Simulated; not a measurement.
# Band gap of WO3 (P4/nmm) from density functionals to GW

What gap does each level of theory give for WO3 (P4/nmm), and in what time?

Main program and level: unnamed code; density functionals, hybrids and G0W0, plane waves, PAW.

The database entry behind the starting cell lists a temperature of 1200 K, so it need not match the best structure at ambient conditions.

In doubt: masses and optical values from hybrid runs of this build are listed as unsure (step 7), which bears on the screening that GW takes from such a start.

## Step 1: Set-up

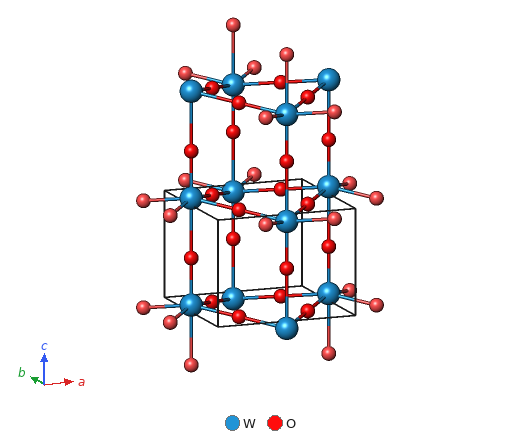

Start, viewed slightly off an axis; tungsten blue, oxygen red. 1×1×2 cells are drawn. Some periodic images of atoms are drawn too.

The cell and positions come from the Crystallography Open Database and are kept as given unless a step says otherwise. Spin-orbit coupling is left out unless a step names it. The default PAW set here is soft_2. Its files were made with PBE.

## Step 2: LDA on the 4×4×6 mesh

Levels along a band path and on the mesh show where this functional puts the band edges.

This step: DFT, LDA, plane waves, PAW.

input.yaml reads:

```yaml
crystal:
  lattice:
    - [5.3031, 0.0, 0.0]
    - [0.0, 5.3031, 0.0]
    - [0.0, 0.0, 3.9348]
  atoms:
    - { symbol: W, position: [0.5, 0.0, 0.9336] }
    - { symbol: W, position: [0.0, 0.5, 0.0664] }
    - { symbol: O, position: [0.25, 0.75, 0.0] }
    - { symbol: O, position: [0.75, 0.75, 0.0] }
    - { symbol: O, position: [0.75, 0.25, 0.0] }
    - { symbol: O, position: [0.25, 0.25, 0.0] }
    - { symbol: O, position: [0.5, 0.0, 0.494] }
    - { symbol: O, position: [0.0, 0.5, 0.506] }
kpoints:
  mp_grid: { grid: [4, 4, 6] }
  band_path:
    path:
      - [[0.0, 0.0, 0.0], [0.0, 0.5, 0.0], [0.5, 0.5, 0.0], [0.0, 0.0, 0.0], [0.0, 0.0, 0.5], [0.0, 0.5, 0.5], [0.5, 0.5, 0.5], [0.0, 0.0, 0.5]]
      - [[0.0, 0.5, 0.0], [0.0, 0.5, 0.5]]
      - [[0.5, 0.5, 0.0], [0.5, 0.5, 0.5]]
    npoints: 10
hamiltonian:
  xc: lda
scf:
  occupations: { method: fermi_dirac, width: 0.02 }
  n_extra_bands: 6
output:
  eigenvalues: true
  write_density: true
  write_potential: true
  elf: true
  volumetric_format: npy
```

The run is started by

```console
$ dft run input.yaml --threads 3 --pin off --max-ram 64512MiB --backend cuda --events-out ev --progress --plain --runs-dir out --devices 1 --max-vram 24GiB  # rebuilt from the run's record
```

Numbers of over 12 decimals in the logs are rounded to 6 here.

Output:

```text
scf.n_extra_bands = 6 over 32 filled bands (N_el = 64.0): the run solves 38 bands
GPUs: using 1 of 1 available (devices: 1).
Engine: dft, x86_64-unknown-linux-gnu
Pseudopotentials: kind: paw
Pseudopotential: W, paw, valence charge 14, recommended cutoff 420 eV (normal), W.paw
Pseudopotential: O, paw, valence charge 6, recommended cutoff 420 eV (normal), O.paw
Functional definition: SPW92
  exchange = slater_x
  correlation = pw_c
device memory: the entry about to start is reckoned to put 1.6 GiB on a device that reports 62.5 GiB free (of which the cap on the GPU budget leaves the run 24.0 GiB)
GPU FFT provider: cuFFT
GPU libraries: cuBLAS 13.8.1, cuFFT 12.4.0, cuSOLVER 12.3.2
Crystal: 8 atoms, lattice volume = 110.658 Å³
Basis set: ecut = 420 eV, 2141 PW (Γ)
Bands: 38, of which v1, the nominal top of the filled ones, is band 32 counted from 1 (31 counted from 0)
Symmetry: 16 space group operations
Space group: P4/nmm (ITA 129), of the structure as read, at distance tolerance 4.8e-5 Å
k-points: 24 of 96
Non-local potential: W, projectors of the file, l = 0: 3, l = 1: 2, l = 2: 2, l = 3: 1
Non-local potential: O, projectors of the file, l = 0: 2, l = 1: 2, l = 2: 1
PAW form: soft (Blöchl's): semilocal exchange-correlation on the pseudo side does not see the compensation charge
PAW frozen core: W, regenerated for the run's functional, and the local potential with it (the file was generated under x = pbe(κ = 0.804, μ = 0.219515), c = pbe(β = 0.066725))
PAW frozen core: O, regenerated for the run's functional, and the local potential with it (the file was generated under x = pbe(κ = 0.804, μ = 0.219515), c = pbe(β = 0.066725))
PAW one-centre angular grid: W, 590 points (default); XC on 64 Gauss nodes
PAW one-centre angular grid: O, 110 points (default); XC on 64 Gauss nodes
Initial density: superposition of atomic densities (neutral atoms: chi_scale 0, normalization atom), corrected by the library's trained network
Initial wavefunctions: pseudopotential atomic-orbital guess
GPU buffer pool allocated for 34992 grid points (all kernels)
GPU transforms: local potential and band sums: pruned to the plane-wave sphere, on 36×36×27
Functional: x = slater, c = lda
SCF iter   1: F=—  HF=-23593.504415 eV  |F-HF|=—  |Δ(HF+E_count)|=         —  Δρ=1.92e-2  dr2=3.97e-1  ethr=1.77e-3  ⟨swp⟩=6.2  Hψ=3607  notcnv=0
preconditioner: auto → Resta (q_TF=auto, 2.490 Å⁻¹)  ε∞=6.4  [insulator: Δε(μ)=0.213 eV  Ē_g=10.496 eV  σ=0.020 eV  W_gap=0.99  n_scr=30 (ndim 8)  ℏωp=24.5 eV  f_vac=0.199  D(μ)=0.05/eV (n_scr^D=0)  ε∞_Penn≈6.4]
SCF iter   2: F=—  HF=-23593.427653 eV  |F-HF|=—  |Δ(HF+E_count)|=   7.68e-2  Δρ=6.98e-3  dr2=3.90e-2  ethr=6.21e-4  ⟨swp⟩=2.0  Hψ=1646  notcnv=0  defer=24
SCF iter   3: F=—  HF=-23593.419663 eV  |F-HF|=—  |Δ(HF+E_count)|=   7.99e-3  Δρ=2.29e-3  dr2=3.63e-3  ethr=6.10e-5  ⟨swp⟩=2.0  Hψ=1449  notcnv=0  defer=24
SCF iter   4: F=—  HF=-23593.418952 eV  |F-HF|=—  |Δ(HF+E_count)|=   7.11e-4  Δρ=1.02e-3  dr2=1.08e-3  ethr=5.67e-6  ⟨swp⟩=2.2  Hψ=1591  notcnv=0  defer=24
SCF iter   5: F=—  HF=-23593.418873 eV  |F-HF|=—  |Δ(HF+E_count)|=   7.90e-5  Δρ=2.25e-4  dr2=6.83e-5  ethr=1.69e-6  ⟨swp⟩=2.0  Hψ=1305  notcnv=0  defer=24
SCF iter   6: F=—  HF=-23593.418935 eV  |F-HF|=—  |Δ(HF+E_count)|=   6.23e-5  Δρ=7.69e-5  dr2=1.22e-5  ethr=1.07e-7  ⟨swp⟩=2.5  Hψ=1640  notcnv=0  defer=23
SCF iter   7: F=—  HF=-23593.418939 eV  |F-HF|=—  |Δ(HF+E_count)|=   3.92e-6  Δρ=3.02e-5  dr2=1.57e-6  ethr=1.90e-8  ⟨swp⟩=2.6  Hψ=1262  notcnv=0  defer=23
SCF iter   8: F=-23593.418941 eV  HF=-23593.418941 eV  |F-HF|=5.83e-8  |Δ(HF+E_count)|=   1.45e-6  Δρ=5.85e-6  dr2=3.98e-8  ethr=1.56e-10  ⟨swp⟩=6.4  Hψ=3105  notcnv=0
SCF 1 converged in 8 iterations: F = -23593.418941 eV  dr2 = 3.98e-8
[...]
device memory: the entry about to start is reckoned to put 4.3 GiB on a device that reports 62.5 GiB free (of which the cap on the GPU budget leaves the run 24.0 GiB)
NSCF: frozen V_eff on 93 k-points, pencils in batches of 32, up to order 168
SCF converged after 8 iterations
Free energy (F): -23593.418941 eV
Harris-Foulkes:  -23593.418941 eV  (|F-HF|=5.83e-8)
Internal energy: -23593.418941 eV  (E = F + TS)
E sigma→0 (E₀):  -23593.418941 eV
Entropy (-TS):   -0.000000 eV (-0.000 meV/atom)
Fermi energy:    6.089423 eV
--- Per-component energies (eV) ---
  E_band       = -721.020726
  E_kinetic    = 1935.367335
  E_local      = -5477.020879  (includes V_loc(G=0)·N_el)
  E_nonlocal   = 306.885933
  E_hartree    = 2009.561345
  E_xc         = -957.213071
  E_vxc        = -1026.768285  (∫ρ·V_xc dr)
  E_paw        = -17500.448367  (= ΣΔE_a)
  E_vpaw       = -478.622630  (= ΣTr[D̂ρ^β])
  E_aug_tail   = 0.015075  (compensation charges beyond the density's cutoff)
  E_ewald      = -3911.714148
  E_core_change = 1.147835  (= ΣΔE_core)
  E_smearing   = -0.000000  (= −TS)
  E_closure    = 0.000000  (closes the sum)
  Σ components = -23593.418941   (vs F -23593.418941, Δ=0.00e0)
--- Band table (eV; the first three rows and the last of 24) ---
  k-point 0: bands = [... 28 lower, 4.5824, 4.6656, 4.6656, 5.8220, 6.3465, 7.3678, 7.3678, 10.7608, ... 2 higher]
  k-point 1: bands = [... 28 lower, 4.5210, 4.6671, 4.6671, 5.8245, 6.3501, 8.0085, 8.0085, 10.9111, ... 2 higher]
  k-point 2: bands = [... 28 lower, 4.6551, 5.1634, 5.1634, 5.8276, 6.3567, 9.1538, 9.1538, 11.2313, ... 2 higher]
  k-point 23: bands = [... 28 lower, 3.9571, 3.9571, 5.4404, 5.4404, 9.7270, 9.7270, 9.8805, 9.8805, ... 2 higher]
```

It took 5.8 s on 1 × NVIDIA H100 80GB HBM3 (shared by 3 runs) with 3 threads of AMD EPYC 7R13 (Zen 3), shared host; peak memory 1 GiB.

Numbers from this step:

```
filled bands         : 32
gap                  : 0.5169 eV
valence top at       : Z
conduction bottom at : Γ
least direct gap     : 0.5244 eV
```

Over mesh and path the gap is 0.517 eV, from k = (0.000, 0.000, 0.500) to k = Γ. The least direct gap found is 0.524 eV, at k = Γ.

## Step 3: LDA+SOC on the 4×4×6 mesh

This run has two-component orbitals with spin-orbit coupling.

This step: DFT, LDA with spin-orbit coupling, plane waves, PAW.

input.yaml, the sections that differ from step 2:

```yaml
kpoints:
  mp_grid: { grid: [4, 4, 6] }
  band_path:
    path:
      - [0.0, 0.0, 0.0]
      - [0.0, 0.5, 0.0]
      - [0.5, 0.5, 0.0]
      - [0.0, 0.0, 0.5]
      - [0.0, 0.5, 0.5]
      - [0.5, 0.5, 0.5]
    npoints: 1
scf:
  occupations: { method: fermi_dirac, width: 0.02 }
  n_extra_bands: 12
magnetization:
  noncollinear: true
  spin_orbit: true
# crystal, hamiltonian, output: as in step 2
```

Output:

```text
[...]
GPUs: using 1 of 1 available (devices: 1).
[...]
non-collinear run that drives no moment, with spin-orbit: no starting moment large enough to seed its density (crystal.atoms[].spin), no starting occupations that ask for one, no magnetisation constraint and no magnetic field, so the semilocal B_xc is pinned to zero
[...]
GPU FFT provider: cuFFT
GPU libraries: cuBLAS 13.8.1, cuFFT 12.4.0, cuSOLVER 12.3.2
Crystal: 8 atoms, lattice volume = 110.658 Å³
Basis set: ecut = 420 eV, 2141 PW (Γ)
Bands: 76, of which v1, the nominal top of the filled ones, is band 64 counted from 1 (63 counted from 0)
Symmetry: 16 space group operations + 16 with time reversal
[...]
k-points: 24 of 96
Projection manifold: j_resolved (fully-relativistic pseudo-atomic orbitals)
[...]
GPU buffer pool allocated for 34992 grid points (all kernels)
[...]
site 3: m = (+0.0000, +0.0000, +0.0000) μB, |m| = 0.0000 μB  (R = 0.78 Å)
  site 4: m = (+0.0000, +0.0000, +0.0000) μB, |m| = 0.0000 μB  (R = 0.78 Å)
  site 5: m = (+0.0000, +0.0000, +0.0000) μB, |m| = 0.0000 μB  (R = 0.78 Å)
  site 6: m = (+0.0000, +0.0000, +0.0000) μB, |m| = 0.0000 μB  (R = 0.71 Å)
  site 7: m = (+0.0000, +0.0000, +0.0000) μB, |m| = 0.0000 μB  (R = 0.71 Å)
Free energy (F): -23640.680346 eV
[...]
Internal energy: -23640.680346 eV  (E = F + TS)
E sigma→0 (E₀):  -23640.680346 eV
Entropy (-TS):   -0.000000 eV (-0.000 meV/atom)
Fermi energy:    6.073576 eV
[...]
--- Band table (eV; the first three rows and the last of 24) ---
  k-point 0: bands = [... 60 lower, 4.7108, 4.7108, 5.8195, 5.8195, 6.3023, 6.3023, 7.2047, 7.2047, ... 8 higher]
  k-point 1: bands = [... 60 lower, 4.7098, 4.7098, 5.8220, 5.8220, 6.3237, 6.3237, 7.8561, 7.8561, ... 8 higher]
  k-point 2: bands = [... 60 lower, 5.1748, 5.1748, 5.8251, 5.8251, 6.3415, 6.3415, 9.0046, 9.0046, ... 8 higher]
  k-point 23: bands = [... 60 lower, 5.4398, 5.4398, 5.4398, 5.4398, 9.6197, 9.6197, 9.6197, 9.6197, ... 8 higher]
[key lines of the parts left out:]
SCF converged after 10 iterations
Magnetization: |M| = 0.0000 μB,  M = (+0.0000, +0.0000, +0.0000) μB
```

It took 4.5 s on 1 × NVIDIA H100 80GB HBM3 (shared by 3 runs) with 3 threads; peak memory 1.1 GiB; 7.6 s of CPU time.

This step gave:

```
gap                  : 0.4750 eV
valence top at       : Z
conduction bottom at : Γ
least direct gap     : 0.4828 eV
```

Over mesh and listed points the gap is 0.475 eV, from k = (0.000, 0.000, 0.500) to k = Γ. The least direct gap found is 0.483 eV, at k = Γ. LDA+SOC against LDA: 0.475 − 0.517 = −0.042 eV, with the same mesh, set of files (read in its fully relativistic form for the spin-orbit run) and cutoff, and both edges at the same k points. The spin-orbit run sees mesh and listed points alone, so its gap is an upper bound: the coupling can move an edge off these points, and the change over the zone, its sign included where it is small, is not known.

## Step 4: HSE06 on the 4×4×4 mesh

HSE06 mixes in a quarter of exact exchange at short range.

This step: DFT, HSE06, plane waves, PAW.

Edit input.yaml of step 3 so:

```diff
@@ -15,3 +15,3 @@
 kpoints:
-  mp_grid: { grid: [4, 4, 6] }
+  mp_grid: { grid: [4, 4, 4] }
   band_path:
@@ -26,14 +26,7 @@
 hamiltonian:
-  xc: lda
+  xc: hse06
 scf:
-  occupations: { method: fermi_dirac, width: 0.02 }
-  n_extra_bands: 12
-magnetization:
-  noncollinear: true
-  spin_orbit: true
+  occupations: { method: fixed }
+  n_extra_bands: 6
 output:
   eigenvalues: true
-  write_density: true
-  write_potential: true
-  elf: true
-  volumetric_format: npy
```

Output:

```text
[...]
GPUs: using 1 of 1 available (devices: 1).
[...]
davidson cushion auto → on  (no smearing: the cushion is to keep the highest requested band from converging to the state above it; pin scf.eigensolver.cushion to override)
[...]
GPU FFT provider: cuFFT
GPU libraries: cuBLAS 13.8.1, cuFFT 12.4.0, cuSOLVER 12.3.2
Crystal: 8 atoms, lattice volume = 110.658 Å³
Basis set: ecut = 420 eV, 2141 PW (Γ)
[...]
Fermi energy:    5.151097 eV
[...]
--- Band table (eV; the first three rows and the last of 18) ---
  k-point 0: bands = [... 28 lower, 3.7971, 3.9482, 3.9482, 5.1437, 6.8996, 7.9728, 7.9728, 11.4603, ... 2 higher]
  k-point 1: bands = [... 28 lower, 3.9023, 4.0880, 4.0880, 5.1477, 6.9087, 9.2508, 9.2508, 11.9831, ... 2 higher]
  k-point 2: bands = [... 28 lower, 3.9322, 4.7444, 4.7444, 5.1511, 6.9169, 10.4538, 10.4538, 12.0945, ... 2 higher]
  k-point 17: bands = [... 28 lower, 3.1302, 3.1302, 4.7092, 4.7092, 10.4862, 10.4862, 10.6933, 10.6933, ... 2 higher]
[key lines of the parts left out:]
Free energy (F): -24176.465120 eV
```

The job ended after 22 s (1 × NVIDIA H100 80GB HBM3 (shared by 3 runs) with 3 threads; peak memory 1.5 GiB).

This step gave:

```
gap                     : 1.749 eV
valence top at          : Z
conduction bottom at    : Γ
least direct gap        : 1.756 eV
exact-exchange fraction : 0.25
```

Over mesh and listed points the gap is 1.749 eV, from k = (0.000, 0.000, 0.500) to k = Γ. The least direct gap found is 1.756 eV, at k = Γ. HSE06 against LDA: 1.749 − 0.517 = +1.232 eV. The runs also differ in mesh (4×4×6 and 4×4×4), so how much of this comes from the functional alone is not known.

## Step 5: PBE0 on the 4×4×4 mesh

PBE0 mixes in a quarter of exact exchange at all distances.

This step: DFT, PBE0, plane waves, PAW.

Edit input.yaml of step 4 so:

```diff
@@ -26,3 +26,3 @@
 hamiltonian:
-  xc: hse06
+  xc: pbe0
 scf:
```

Output:

```text
[...]
GPUs: using 1 of 1 available (devices: 1).
[...]
GPU FFT provider: cuFFT
GPU libraries: cuBLAS 13.8.1, cuFFT 12.4.0, cuSOLVER 12.3.2
Crystal: 8 atoms, lattice volume = 110.658 Å³
Basis set: ecut = 420 eV, 2141 PW (Γ)
Bands: 38, of which v1, the nominal top of the filled ones, is band 32 counted from 1 (31 counted from 0)
Symmetry: 16 space group operations
[...]
k-points: 18 of 64
[...]
Fermi energy:    4.757063 eV
[...]
--- Band table (eV; the first three rows and the last of 18) ---
  k-point 0: bands = [... 28 lower, 3.4240, 3.5826, 3.5826, 4.7506, 7.2343, 8.3264, 8.3264, 11.8288, ... 2 higher]
  k-point 1: bands = [... 28 lower, 3.5294, 3.7007, 3.7007, 4.7540, 7.2440, 9.6243, 9.6243, 12.3848, ... 2 higher]
  k-point 2: bands = [... 28 lower, 3.5657, 4.3524, 4.3524, 4.7571, 7.2527, 10.8428, 10.8428, 12.4680, ... 2 higher]
  k-point 17: bands = [... 28 lower, 2.7312, 2.7312, 4.3165, 4.3165, 10.8754, 10.8754, 11.0934, 11.0934, ... 2 higher]
[key lines of the parts left out:]
Free energy (F): -24172.032163 eV
```

It took 30 s on 1 × NVIDIA H100 80GB HBM3 (shared by 3 runs) with 3 threads; peak memory 1.5 GiB.

Numbers from this step:

```
gap                     : 2.477 eV
valence top at          : Z
conduction bottom at    : Γ
least direct gap        : 2.484 eV
exact-exchange fraction : 0.25
```

Over mesh and listed points the gap is 2.477 eV, from k = (0.000, 0.000, 0.500) to k = Γ. The least direct gap found is 2.484 eV, at k = Γ. PBE0 against HSE06: 2.477 − 1.749 = +0.728 eV, with the same mesh, files and cutoff, and both edges at the same k points.

## Step 6: G0W0@LDA, 4×4×4 mesh, 993 empty bands, screening to 250 eV

G0W0 replaces the xc potential by a self-energy built once from the orbitals of the start. Levels are corrected in the window of bands that the input names, at points of the mesh.

This step: G0W0 on LDA, plane waves, PAW.

Edit input.yaml of step 5 so:

```diff
@@ -16,17 +16,11 @@
   mp_grid: { grid: [4, 4, 4] }
-  band_path:
-    path:
-      - [0.0, 0.0, 0.0]
-      - [0.0, 0.5, 0.0]
-      - [0.5, 0.5, 0.0]
-      - [0.0, 0.0, 0.5]
-      - [0.0, 0.5, 0.5]
-      - [0.5, 0.5, 0.5]
-    npoints: 1
 hamiltonian:
-  xc: pbe0
+  xc: lda
 scf:
   occupations: { method: fixed }
-  n_extra_bands: 6
-output:
-  eigenvalues: true
+gw:
+  n_empty_bands: 993
+  ecut_chi: 250.0
+  qp_bands: [v2, c2]
+  qp_kpoints: band_edges
+  screening: { model: contour_deformation }
```

Output:

```text
GPUs: using 1 of 1 available (devices: 1).
[...]
GPU FFT provider: cuFFT
GPU libraries: cuBLAS 13.8.1, cuFFT 12.4.0, cuSOLVER 12.3.2
Crystal: 8 atoms, lattice volume = 110.658 Å³
Basis set: ecut = 420 eV, 2141 PW (Γ)
Bands: 40, of which v1, the nominal top of the filled ones, is band 32 counted from 1 (31 counted from 0)
Symmetry: 16 space group operations
[...]
k-points: 18 of 64
[...]
1    34      8.5945   -16.5338    -4.4483   -21.7934  0.7401     9.4250     9.4057  root
[...]
17    31      5.4428   -26.2231     4.2954   -21.4671  0.6945     4.9755     4.9822  root
    17    32      5.4428   -26.2231     4.2954   -21.4671  0.6945     4.9755     4.9822  root
    17    33      9.7279   -17.1731    -4.9329   -22.9577  0.7174    10.6068    10.5795  root
    17    34      9.7279   -17.1731    -4.9329   -22.9577  0.7174    10.6068    10.5795  root
[key lines of the parts left out:]
SCF converged after 8 iterations
Free energy (F): -23593.404395 eV
Fermi energy:    5.828319 eV
```

Run time: 86 s. Hardware: 1 × NVIDIA H100 80GB HBM3 (shared by 3 runs) with 3 threads; peak memory 4.7 GiB.

Numbers from this step:

- bands summed: 1025
- RPA ε∞ on this mesh (eigenvalues): 4.645, 9.225, 9.225
- plane waves in the screening matrix: 979
- G0W0 gap over the corrected points: 1.571 eV
- k of the valence top: 0, 0, -0.5
- k of the conduction bottom: 0, 0, 0
- starting gap on the mesh: 0.5165 eV
- Z at the valence top: 0.6902
- Z at the conduction bottom: 0.7713
- least direct G0W0 gap over the corrected points: 1.579 eV

Over 11 of 18 irreducible mesh points the G0W0 gap is 1.571 eV, from k = (0.000, 0.000, -0.500) to k = Γ. The LDA gap of this run on the mesh is 0.516 eV. The two states that bound the G0W0 gap lie that far apart at the start, so the correction of the gap is 1.571 − 0.516 = +1.055 eV.

## Step 7: G0W0@HSE06, 4×4×4 mesh, 993 empty bands, screening to 250 eV

This step: G0W0 on HSE06, plane waves, PAW.

Edit input.yaml of step 6 so:

```diff
@@ -17,3 +17,3 @@
 hamiltonian:
-  xc: lda
+  xc: hse06
 scf:
```

Output:

```text
GPUs: using 1 of 1 available (devices: 1).
[...]
GPU FFT provider: cuFFT
GPU libraries: cuBLAS 13.8.1, cuFFT 12.4.0, cuSOLVER 12.3.2
Crystal: 8 atoms, lattice volume = 110.658 Å³
Basis set: ecut = 420 eV, 2141 PW (Γ)
Bands: 40, of which v1, the nominal top of the filled ones, is band 32 counted from 1 (31 counted from 0)
Symmetry: 16 space group operations
[...]
k-points: 18 of 64
[...]
1    33      6.9087   -15.0102    -4.2417   -19.4664  0.8103     7.1236     7.1232  root
     1    34      9.2508   -16.1052    -4.2506   -20.7652  0.7873     9.6623     9.6602  root
[...]
17    31      4.7092   -26.3371     3.9061   -22.4382  0.7447     4.7165     4.7165  root
    17    32      4.7092   -26.3371     3.9061   -22.4382  0.7447     4.7165     4.7165  root
    17    33     10.4862   -16.8339    -4.5987   -21.8654  0.7695    10.9220    10.9190  root
    17    34     10.4862   -16.8339    -4.5987   -21.8654  0.7695    10.9220    10.9190  root
[key lines of the parts left out:]
Free energy (F): -24176.465120 eV
Fermi energy:    5.151105 eV
```

Wall time 4.4 min (1 × NVIDIA H100 80GB HBM3 (shared by 3 runs) with 3 threads); peak memory 4.8 GiB.

This step gave:

```
bands summed                                    : 1025
RPA ε∞ on this mesh (eigenvalues)               : 3.665, 5.299, 5.299
plane waves in the screening matrix             : 979
G0W0 gap over the corrected points              : 1.872 eV
k of the valence top                            : 0, 0, -0.5
k of the conduction bottom                      : 0, 0, 0
starting gap on the mesh                        : 1.749 eV
Z at the valence top                            : 0.7415
Z at the conduction bottom                      : 0.8104
least direct G0W0 gap over the corrected points : 1.881 eV
```

Over 10 of 18 irreducible mesh points the G0W0 gap is 1.872 eV, from k = (0.000, 0.000, -0.500) to k = Γ. The HSE06 gap of this run on the mesh is 1.749 eV. The two states that bound the G0W0 gap lie that far apart at the start, so the correction of the gap is 1.872 − 1.749 = +0.123 eV. G0W0@HSE06 against G0W0@LDA with 1025 bands: 1.872 − 1.571 = +0.301 eV, with the same mesh, files and cutoffs, and both edges at the same k points.

(Part 1 of 2 ends here.)

[Paths, hosts, dates, memory and timing lines, banners, echoed tables and standing remarks are left out of the program output.]

[Logs are printed without paths, hosts, clocks, repeated set-up lines and the standing remarks that a program may print on its own settings, such as how far it seeks lower states.]

[Runs of the session that timed out or met a known fault of the program may be left out.]

[Cells called generated may have been cut or substituted from an entry of the Crystallography Open Database or the Materials Project.]

[Hosts, paths, dates, database ids (printed as entryN), source tags and the programs' standing remarks are cut or masked in the printed files.]

[Where an RPA ε∞ is given, it is that of the G0W0 mesh and is not shown converged in it. Names of k-points follow the symmetry that the program found, which can be lower than the space group named. Band edges on a path are those of the sampled points; other points can move an edge, and change direct to indirect where valleys lie close.]

[Hybrid gaps are those of their k-mesh and are not shown converged in it.]
